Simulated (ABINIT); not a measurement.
# LiCl (Fm-3m): Bethe-Salpeter spectra with ABINIT, part 2 of 3

Aim: the absorption spectrum of LiCl (Fm-3m) with electron-hole interaction, and what each part of the kernel does.

ABINIT 10.8.3; PBE and many-body steps on it, plane waves. Known limits of the many-body steps: not at the basis limit; bindings not settled in the k mesh.

So far. Step 5 (Excitons): The lowest state lies at 8.060 eV, 0.948 eV under the direct gap. Step 6 (Triplet (no exchange term)): The lowest triplet lies at 7.997 eV; without spin-orbit coupling triplets are dark, so no spectrum is read.

## (7) Beyond Tamm-Dancoff

Level of this step: Bethe-Salpeter equation on PBE with a scissors shift, plane waves, norm-conserving pseudopotentials (ABINIT).

Contents of run.abi:

```
acell 3*1.0 Angstrom
rprim 
  0.000000000000 2.571500000000 2.571500000000
  2.571500000000 0.000000000000 2.571500000000
  2.571500000000 2.571500000000 -0.000000000000
ntypat 2
znucl 3 17
natom 2
typat 1 2
xred 
  0.000000000000 0.000000000000 0.000000000000
  0.500000000000 0.500000000000 0.500000000000
pp_dirpath "pseudos"
pseudos "Li.upf, Cl.upf"
ecut 33
ngkpt 6 6 6
nshiftk 1
shiftk 0 0 0
kptopt 1
chksymbreak 0
istwfk *1
occopt 1
irdwfk 1
optdriver 99
bs_calctype 1
mbpt_sciss 2.723 eV
bs_loband 3
nband 7
bs_exchange_term 1
bs_coulomb_term 11
bs_coupling 1
bs_algorithm 1
bs_freq_mesh 0 13 0.1 eV
zcut 0.15 eV
ecuteps 4
ecutwfn 16.5
inclvkb 2
irdscr 1
indata_prefix "in"
outdata_prefix "out"
tmpdata_prefix "tmp"
```

Launch:

```console
OMP_NUM_THREADS=1 mpirun -n 8 abinit run.abi > log
```

Numbers of over 12 decimals in the logs are rounded to 6 here.

Output:

```text
.Version 10.8.3 of ABINIT. v10.8.2 released Aug 2026.

 Symmetries : space group Fm -3 m (#225); Bravais cF (face-center cubic)
[... echo of the input left out ...]
== DATASET  1 ==================================================================
-   mpi_nproc: 8, omp_nthreads: 1 (-1 if OMP is not activated)

--- !DatasetInfo
iteration_state: {dtset: 1, }
dimensions: {natom: 2, nkpt: 16, mband: 7, nsppol: 1, nspinor: 1, nspden: 1, mpw: 754, }
cutoff_energies: {ecut:  16.5, pawecutdg:  -1.0, }
electrons: {nelect:   1.00000000E+01, charge:   0.00000000E+00, occopt:   1.00000000E+00, tsmear:   1.00000000E-02, }

 Exciton: Calculation of dielectric properties by solving the Bethe-Salpeter equation
 in frequency domain and reciprocal space on a transitions basis set.
 Based on a program developed by L. Reining, V. Olevano, F. Sottile,
 S. Albrecht, and G. Onida. Incorporated in ABINIT by M. Giantomassi.

.Using double precision arithmetic ; gwpc =  8

[... cell and pseudopotentials left out ...]
--------------------------------------------------------------------------------

 ==== K-mesh for the wavefunctions ====
 Number of points in the irreducible wedge :    16
[... list of points left out ...]
 Together with 48 symmetry operations and time-reversal symmetry
 yields   216 points in the full Brillouin Zone.

 ==== Q-mesh for the screening function ====
 Number of points in the irreducible wedge :    16
[... list of points left out ...]
 Together with 48 symmetry operations and time-reversal symmetry
 yields   216 points in the full Brillouin Zone.

 vcoul_init : cutoff-mode = AUXILIARY_FUNCTION
 q-points for optical limit:   1
     1)      0.000010    0.000020    0.000030
 setmesh: FFT mesh size selected  =    20x   20x   20
[...]
q = (  0.000000  0.000000  0.893048) [r.l.u.]
 q = (  0.000000  0.773402  0.773402) [r.l.u.]
 q = (  0.773402  0.000000  0.773402) [r.l.u.]
 q = (  0.773402  0.773402  0.000000) [r.l.u.]
 Number of electrons calculated from density =    9.9945; Expected =   10.0000
 average of density, n =  0.043549
 r_s =    1.7632
 omega_plasma =   20.1300 [eV]

. Writing resonant excitonic Hamiltonian on file out_BSR; file size=   0.01 [Gb].
. Writing coupling excitonic Hamiltonian on file out_BSC; file size=   0.01 [Gb].
. Direct diagonalization of the full excitonic Hamiltonian, Matrix size= 2592
. Using LAPACK sequential version to solve FHv = ev with H positive definite.
 First excitonic eigenvalue:    8.07 [eV].
 Last  excitonic eigenvalue:   14.62 [eV].

 GW  direct gap       9.01  0.00 [eV]
 EXC direct gap       8.07  0.00 [eV]
 EXC binding energy   0.94  0.00 [eV]

 Excitonic eigenvalues up to the GW energy gap [eV]
*** (  8.07  0.00)
*** (  8.09  0.00)
*** (  8.09  0.00)
[...]
*** (  8.95  0.00)
*** (  8.95  0.00)

 Macroscopic dielectric function:
 omega [eV] <KS_RPA_nlf>  <GW_RPA_nlf>  <BSE>
   0.0000   2.5034   0.0000   2.1527   0.0000   2.2933   0.0000
   0.1000   2.5036   0.0006   2.1528   0.0003   2.2935   0.0004
   0.2000   2.5042   0.0012   2.1531   0.0005   2.2939   0.0008
[...]
0.8000   2.5159   0.0047   2.1582   0.0021   2.3021   0.0033
   0.9000   2.5193   0.0054   2.1597   0.0023   2.3045   0.0038

 Writing KS-RPA macroscopic dielectric function without local fields to file: out_RPA_NLF_MDF
 Writing GW-RPA macroscopic dielectric function without local fields to file: out_GW_NLF_MDF
 Writing EXC Macroscopic dielectric function to file: out_EXC_MDF

== END DATASET(S) ==============================================================
================================================================================

 -outvars: echo values of variables after computation  --------
           etotal      0.0000000000E+00
            nband           7
             nkpt          16
          spgroup         225
 [... the other variables as echoed above ...]

 Calculation completed.
```

The job ended after 77 s (8 MPI ranks of AMD EPYC 7B13 (Zen 3), shared host; peak memory 0.82 GiB; 10 min of CPU time).

Numbers from this step:

* direct gap of the transition levels: 9.008 eV
* transitions in the window: 1296
* lowest state: 8.07 eV
* binding of the lowest state below the direct gap: 0.9380 eV
* Coulomb term of one mesh cell: 0.7638 eV

The binding is 1.2 times the screened Coulomb term of one mesh cell (0.76 eV), so it is not shown settled.

The lowest state lies at 8.070 eV, 0.938 eV under the direct gap.

## (8) Dielectric constant by perturbation theory

The response to a uniform field gives ε∞, a yardstick for the screening that GW builds on its mesh.

This step: DFT, PBE, linear response to an electric field, plane waves, norm-conserving pseudopotentials.

Contents of run.abi:

```
acell 3*1.0 Angstrom
rprim 
  0.000000000000 2.571500000000 2.571500000000
  2.571500000000 0.000000000000 2.571500000000
  2.571500000000 2.571500000000 -0.000000000000
ntypat 2
znucl 3 17
natom 2
typat 1 2
xred 
  0.000000000000 0.000000000000 0.000000000000
  0.500000000000 0.500000000000 0.500000000000
pp_dirpath "pseudos"
pseudos "Li.upf, Cl.upf"
ecut 33
ngkpt 8 8 8
nshiftk 1
shiftk 0.5 0.5 0.5
chksymbreak 0
ndtset 3
nband 5
occopt 1
istwfk *1
nstep 60
tolwfr1 1e-18
iscf2 -3
rfelfd2 2
kptopt2 2
getwfk2 1
tolwfr2 1e-18
rfelfd3 3
kptopt3 2
getwfk3 1
getddk3 2
tolvrs3 1e-08
rfdir 1 1 1
nqpt2 1
nqpt3 1
qpt 0 0 0
prtwf3 0
prtden 0
optforces1 0
optstress1 0
kptopt1 1
indata_prefix "in"
outdata_prefix "out"
tmpdata_prefix "tmp"
```

Output:

```text
.Version 10.8.3 of ABINIT. v10.8.2 released Aug 2026.

 DATASET    1 : space group Fm -3 m (#225); Bravais cF (face-center cubic)
[... echo of the input left out ...]
== DATASET  1 ==================================================================
-   mpi_nproc: 8, omp_nthreads: 1 (-1 if OMP is not activated)

--- !DatasetInfo
iteration_state: {dtset: 1, }
dimensions: {natom: 2, nkpt: 60, mband: 5, nsppol: 1, nspinor: 1, nspden: 1, mpw: 2100, }
cutoff_energies: {ecut:  33.0, pawecutdg:  -1.0, }
[...]
(from electric field response)
   if specified in the inputs, charge neutrality has been imposed
     j1       j2             matrix element
  dir pert dir pert     real part    imaginary part

[...]
2    2   3    4        -0.0000000000         0.0000000000
   3    2   3    4        -1.1880982913         0.0000000000

== END DATASET(S) ==============================================================
================================================================================

 -outvars: echo values of variables after computation  --------
          spgroup         225
 [... the other variables as echoed above ...]

 Calculation completed.
```

The job ended after 42 s (8 MPI ranks; peak memory 0.78 GiB).

The field response gives a mean ε∞ of 2.95, which the model screening below takes as its input.

## (9) Model screening

This step: Bethe-Salpeter equation on PBE with a scissors shift, plane waves, norm-conserving pseudopotentials.

Contents of run.abi:

```
acell 3*1.0 Angstrom
rprim 
  0.000000000000 2.571500000000 2.571500000000
  2.571500000000 0.000000000000 2.571500000000
  2.571500000000 2.571500000000 -0.000000000000
ntypat 2
znucl 3 17
natom 2
typat 1 2
xred 
  0.000000000000 0.000000000000 0.000000000000
  0.500000000000 0.500000000000 0.500000000000
pp_dirpath "pseudos"
pseudos "Li.upf, Cl.upf"
ecut 33
ngkpt 6 6 6
nshiftk 1
shiftk 0 0 0
kptopt 1
chksymbreak 0
istwfk *1
occopt 1
irdwfk 1
optdriver 99
bs_calctype 1
mbpt_sciss 2.723 eV
bs_loband 3
nband 8
bs_exchange_term 1
bs_coulomb_term 21
bs_coupling 0
bs_algorithm 2
bs_freq_mesh 0 15 0.1 eV
zcut 0.15 eV
ecuteps 4
ecutwfn 16.5
inclvkb 2
mdf_epsinf 2.95
irdden 1
bs_haydock_niter 300
bs_haydock_tol -0.02 0
indata_prefix "in"
outdata_prefix "out"
tmpdata_prefix "tmp"
```

Output:

```text
.Version 10.8.3 of ABINIT. v10.8.2 released Aug 2026.

 Symmetries : space group Fm -3 m (#225); Bravais cF (face-center cubic)
[... echo of the input left out ...]
== DATASET  1 ==================================================================
-   mpi_nproc: 8, omp_nthreads: 1 (-1 if OMP is not activated)

--- !DatasetInfo
iteration_state: {dtset: 1, }
dimensions: {natom: 2, nkpt: 16, mband: 8, nsppol: 1, nspinor: 1, nspden: 1, mpw: 754, }
cutoff_energies: {ecut:  16.5, pawecutdg:  -1.0, }
[...]
0.1000   2.8279   0.0007   2.4128   0.0003   2.5871   0.0004
   0.2000   2.8286   0.0013   2.4131   0.0006   2.5876   0.0009
[...]
0.8000   2.8420   0.0054   2.4191   0.0024   2.5966   0.0036
   0.9000   2.8458   0.0061   2.4208   0.0027   2.5992   0.0041

== END DATASET(S) ==============================================================
================================================================================

 -outvars: echo values of variables after computation  --------
           etotal      0.0000000000E+00
            nband           8
             nkpt          16
          spgroup         225
 [... the other variables as echoed above ...]

 Calculation completed.
```

Wall time 17 s (8 MPI ranks); peak memory 0.71 GiB.

Numbers from this step:

* direct gap of the transition levels: 9.008 eV
* transitions in the window: 1944
* Coulomb term of one mesh cell: 0.7124 eV

The ε₂ has structure finer than the step of the table below, so its rows give means over 1 eV, whole bins alone (the curve runs from 0 to 15 eV). Peaks (eV: height): BSE 8.2: 5.56, 8.7: 10.1, 9.9: 4.19, 10.7: 3.51, 13.3: 4.98; no electron-hole interaction 9.8: 3.54, 10.8: 5.75, 11.4: 6.27, 12.4: 7.10, 12.9: 8.67; Kohn-Sham, no shift 7.1: 3.48, 8.1: 5.71, 8.7: 6.26, 10.2: 8.52.

Mean over the three Cartesian directions of q; broadening 0.15 eV; transition window only. Limits: finite bands, cutoff and mesh; exciton not shown settled in the k mesh. ε₂ against photon energy; means over each step:

| photon energy (eV) | BSE | no electron-hole interaction | Kohn-Sham, no shift |
| --- | --- | --- | --- |
| 1 | 0.00463 | 0.00302 | 0.00685 |
| 2 | 0.00988 | 0.00634 | 0.0149 |
| 3 | 0.0167 | 0.0103 | 0.0262 |
| 4 | 0.0268 | 0.0154 | 0.0448 |
| 5 | 0.0442 | 0.0228 | 0.0858 |
| 6 | 0.0822 | 0.0344 | 0.343 |
| 7 | 0.220 | 0.0560 | 2.08 |
| 8 | 2.63 | 0.112 | 4.11 |
| 9 | 4.48 | 0.518 | 4.63 |
| 10 | 3.31 | 2.57 | 6.95 |
| 11 | 2.71 | 4.94 | 5.21 |
| 12 | 3.91 | 4.85 | 2.19 |
| 13 | 4.40 | 7.12 | 0.748 |
| 14 | 3.04 | 4.17 | 0.165 |

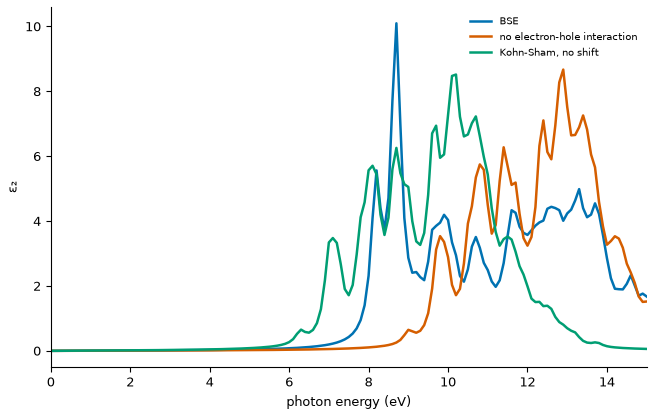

ε₂, plotted against photon energy.

## (10) Empty states on the mesh, 8×8×8 mesh, 19 bands

This step: DFT, PBE, plane waves, norm-conserving pseudopotentials.

Contents of run.abi:

```
acell 3*1.0 Angstrom
rprim 
  0.000000000000 2.571500000000 2.571500000000
  2.571500000000 0.000000000000 2.571500000000
  2.571500000000 2.571500000000 -0.000000000000
ntypat 2
znucl 3 17
natom 2
typat 1 2
xred 
  0.000000000000 0.000000000000 0.000000000000
  0.500000000000 0.500000000000 0.500000000000
pp_dirpath "pseudos"
pseudos "Li.upf, Cl.upf"
ecut 33
ngkpt 8 8 8
nshiftk 1
shiftk 0.11 0.21 0.31
kptopt 3
chksymbreak 0
iscf -2
irdden 1
istwfk *1
nband 19
nbdbuf 4
tolwfr 1e-09
nstep 60
prtvol 0
indata_prefix "in"
outdata_prefix "out"
tmpdata_prefix "tmp"
```

Output:

```text
.Version 10.8.3 of ABINIT. v10.8.2 released Aug 2026.

 Symmetries : space group Fm -3 m (#225); Bravais cF (face-center cubic)
[... echo of the input left out ...]
== DATASET  1 ==================================================================
-   mpi_nproc: 8, omp_nthreads: 1 (-1 if OMP is not activated)

--- !DatasetInfo
iteration_state: {dtset: 1, }
dimensions: {natom: 2, nkpt: 512, mband: 19, nsppol: 1, nspinor: 1, nspden: 1, mpw: 2105, }
cutoff_energies: {ecut:  33.0, pawecutdg:  -1.0, }
[...]
-1.59114   -0.48404    0.00579    0.00670    0.00699    0.23949    0.43769    0.44051
   0.44088    0.50993    0.52596    0.54147    0.54936    0.56465    0.61710    0.98856
   1.09114    1.09215    1.09773
 prteigrs : prtvol=0 or 1, do not print more k-points.

== END DATASET(S) ==============================================================
================================================================================

 -outvars: echo values of variables after computation  --------
            nband          19
             nkpt         512
          spgroup         225
 [... the other variables as echoed above ...]

 Calculation completed.
```

The job ended after 37 s (8 MPI ranks; peak memory 0.83 GiB).

This step gave:

| Item | Value |
| --- | --- |
| gap | 6.327 eV |
| k of the valence top | 0.0138, 0.0263, 0.0388 |
| k of the conduction bottom | 0.0138, 0.0263, 0.0388 |
| least direct gap | 6.327 eV |
| k points computed | 512 |
| lowest point of the top converged band, above the valence top | 16.60 eV |

On this mesh the gap is 6.327 eV.

## (11) Denser, shifted k mesh (8×8×8)

This step: Bethe-Salpeter equation on PBE with a scissors shift, plane waves, norm-conserving pseudopotentials.

run.abi, as its differences from that of step 10:

```diff
@@ -20,10 +20,23 @@
 chksymbreak 0
-iscf -2
+istwfk *1
+occopt 1
+irdwfk 1
+optdriver 99
+bs_calctype 1
+mbpt_sciss 2.723 eV
+bs_loband 3
+nband 9
+bs_exchange_term 1
+bs_coulomb_term 21
+bs_coupling 0
+bs_algorithm 2
+bs_freq_mesh 0 15 0.1 eV
+zcut 0.15 eV
+ecuteps 3
+ecutwfn 16.5
+inclvkb 2
+mdf_epsinf 2.95
 irdden 1
-istwfk *1
-nband 19
-nbdbuf 4
-tolwfr 1e-09
-nstep 60
-prtvol 0
+bs_haydock_niter 300
+bs_haydock_tol -0.02 0
 indata_prefix "in"
```

Output:

```text
.Version 10.8.3 of ABINIT. v10.8.2 released Aug 2026.

 Symmetries : space group Fm -3 m (#225); Bravais cF (face-center cubic)
[... echo of the input left out ...]
== DATASET  1 ==================================================================
-   mpi_nproc: 8, omp_nthreads: 1 (-1 if OMP is not activated)

--- !DatasetInfo
iteration_state: {dtset: 1, }
dimensions: {natom: 2, nkpt: 512, mband: 9, nsppol: 1, nspinor: 1, nspden: 1, mpw: 749, }
cutoff_energies: {ecut:  16.5, pawecutdg:  -1.0, }
[...]
0.1000   2.9753   0.0007   2.5348   0.0003   2.8048   0.0005
   0.2000   2.9759   0.0014   2.5351   0.0006   2.8053   0.0011
[...]
0.8000   2.9898   0.0056   2.5413   0.0025   2.8161   0.0043
   0.9000   2.9937   0.0063   2.5431   0.0028   2.8192   0.0049

== END DATASET(S) ==============================================================
================================================================================

 -outvars: echo values of variables after computation  --------
           etotal      0.0000000000E+00
            nband           9
             nkpt         512
          spgroup         225
 [... the other variables as echoed above ...]

 Calculation completed.
```

It took 4 min on 8 MPI ranks; peak memory 3.4 GiB.

Numbers from this step:

* direct gap of the transition levels: 9.050 eV
* transitions in the window: 6144
* Coulomb term of one mesh cell: 0.5343 eV

## (12) Empty states on the mesh, 10×10×10 mesh, 19 bands

This step: DFT, PBE, plane waves, norm-conserving pseudopotentials.

Contents of run.abi:

```
acell 3*1.0 Angstrom
rprim 
  0.000000000000 2.571500000000 2.571500000000
  2.571500000000 0.000000000000 2.571500000000
  2.571500000000 2.571500000000 -0.000000000000
ntypat 2
znucl 3 17
natom 2
typat 1 2
xred 
  0.000000000000 0.000000000000 0.000000000000
  0.500000000000 0.500000000000 0.500000000000
pp_dirpath "pseudos"
pseudos "Li.upf, Cl.upf"
ecut 33
ngkpt 10 10 10
nshiftk 1
shiftk 0.11 0.21 0.31
kptopt 3
chksymbreak 0
iscf -2
irdden 1
istwfk *1
nband 19
nbdbuf 4
tolwfr 1e-09
nstep 60
prtvol 0
indata_prefix "in"
outdata_prefix "out"
tmpdata_prefix "tmp"
```

Output:

```text
.Version 10.8.3 of ABINIT. v10.8.2 released Aug 2026.

 Symmetries : space group Fm -3 m (#225); Bravais cF (face-center cubic)
[... echo of the input left out ...]
== DATASET  1 ==================================================================
-   mpi_nproc: 8, omp_nthreads: 1 (-1 if OMP is not activated)

--- !DatasetInfo
iteration_state: {dtset: 1, }
dimensions: {natom: 2, nkpt: 1000, mband: 19, nsppol: 1, nspinor: 1, nspden: 1, mpw: 2102, }
cutoff_energies: {ecut:  33.0, pawecutdg:  -1.0, }
[...]
-1.59114   -0.48411    0.00625    0.00683    0.00702    0.23897    0.43866    0.44049
   0.44072    0.51502    0.52765    0.54084    0.54682    0.55898    0.61577    0.98894
   1.09373    1.09439    1.09803
 prteigrs : prtvol=0 or 1, do not print more k-points.

== END DATASET(S) ==============================================================
================================================================================

 -outvars: echo values of variables after computation  --------
            nband          19
             nkpt        1000
          spgroup         225
 [... the other variables as echoed above ...]

 Calculation completed.
```

Elapsed: 69 s, on 8 MPI ranks; peak memory 1.1 GiB; 9.2 min of CPU time.

This step gave:

- gap: 6.310 eV
- k of the valence top: -0.089, -0.079, -0.169
- k of the conduction bottom: 0.011, 0.021, 0.031
- least direct gap: 6.312 eV
- k points computed: 1000
- lowest point of the top converged band, above the valence top: 16.56 eV

On this mesh the gap is 6.310 eV.

## (13) Denser, shifted k mesh (10×10×10)

This step: Bethe-Salpeter equation on PBE with a scissors shift, plane waves, norm-conserving pseudopotentials.

run.abi, as its differences from that of step 12:

```diff
@@ -20,10 +20,23 @@
 chksymbreak 0
-iscf -2
+istwfk *1
+occopt 1
+irdwfk 1
+optdriver 99
+bs_calctype 1
+mbpt_sciss 2.723 eV
+bs_loband 3
+nband 7
+bs_exchange_term 1
+bs_coulomb_term 21
+bs_coupling 0
+bs_algorithm 2
+bs_freq_mesh 0 15 0.1 eV
+zcut 0.15 eV
+ecuteps 3
+ecutwfn 16.5
+inclvkb 2
+mdf_epsinf 2.95
 irdden 1
-istwfk *1
-nband 19
-nbdbuf 4
-tolwfr 1e-09
-nstep 60
-prtvol 0
+bs_haydock_niter 300
+bs_haydock_tol -0.02 0
 indata_prefix "in"
```

Output:

```text
.Version 10.8.3 of ABINIT. v10.8.2 released Aug 2026.

 Symmetries : space group Fm -3 m (#225); Bravais cF (face-center cubic)
[... echo of the input left out ...]
== DATASET  1 ==================================================================
-   mpi_nproc: 8, omp_nthreads: 1 (-1 if OMP is not activated)

--- !DatasetInfo
iteration_state: {dtset: 1, }
dimensions: {natom: 2, nkpt: 1000, mband: 7, nsppol: 1, nspinor: 1, nspden: 1, mpw: 750, }
cutoff_energies: {ecut:  16.5, pawecutdg:  -1.0, }
[...]
0.1000   2.5103   0.0006   2.1591   0.0003   2.3649   0.0004
   0.2000   2.5109   0.0012   2.1593   0.0005   2.3653   0.0009
[...]
0.8000   2.5225   0.0047   2.1644   0.0021   2.3740   0.0035
   0.9000   2.5259   0.0053   2.1659   0.0023   2.3765   0.0040

== END DATASET(S) ==============================================================
================================================================================

 -outvars: echo values of variables after computation  --------
           etotal      0.0000000000E+00
            nband           7
             nkpt        1000
          spgroup         225
 [... the other variables as echoed above ...]

 Calculation completed.
```

It took 4.1 min on 8 MPI ranks; peak memory 4.6 GiB; 33 min of CPU time.

Numbers from this step:

```
direct gap of the transition levels : 9.035 eV
transitions in the window           : 6000
Coulomb term of one mesh cell       : 0.4274 eV
```

(Part 2 of 3 ends here.)

[Paths, hosts, dates, memory and timing lines, banners, echoed tables and standing remarks are left out of the program output.]

[Logs are printed without paths, hosts, clocks, repeated set-up lines and the standing remarks that a program may print on its own settings, such as how far it seeks lower states.]

[Runs of the session that timed out or met a known fault of the program may be left out.]

[Hosts, paths, dates, database ids (printed as entryN), source tags and the programs' standing remarks are cut or masked in the printed files.]

[G0W0 gaps are taken among the corrected bands and points alone; a level outside them can change the order at an edge.]

[Where the unnamed code stands beside ABINIT at settings called matched, ABINIT's density can come from a denser mesh and the files from another edition; pairs whose starting gaps differed by over 0.03 eV were left out, so agreement reads better than it is.]
